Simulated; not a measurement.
# Relaxation around Cl on the O site in B₂O₃

Cl on the O site in B₂O₃, a crystal with space group Cmc2₁: charge state +1, in a supercell of 80 atoms. The atoms were relaxed with PBEsol.

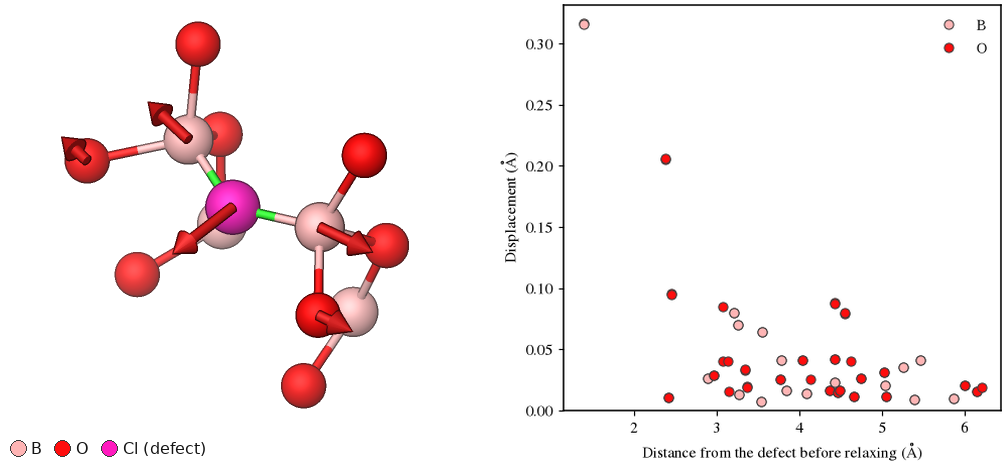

Left: the surroundings of the defect before relaxing, with arrows 3 times as long as the displacements. Right: how far each other atom moves.

The nearest neighbours of the Cl atom are two B. Their distance from it grows from 1.38 to 1.87 Å on average. Cl itself leaves the site's centre by 0.44 Å. The largest displacement of another atom is 0.32 Å; beyond 4.1 Å, half the shortest distance between a defect and its periodic image, no atom moves by more than 0.09 Å.

Run time: 2.6 min on 2 threads of Arm Neoverse N1, shared host (relaxation of atoms, PBEsol, B32ClO47, 80 atoms, charge +1, k-mesh 1×1×1, cutoff 420 eV).
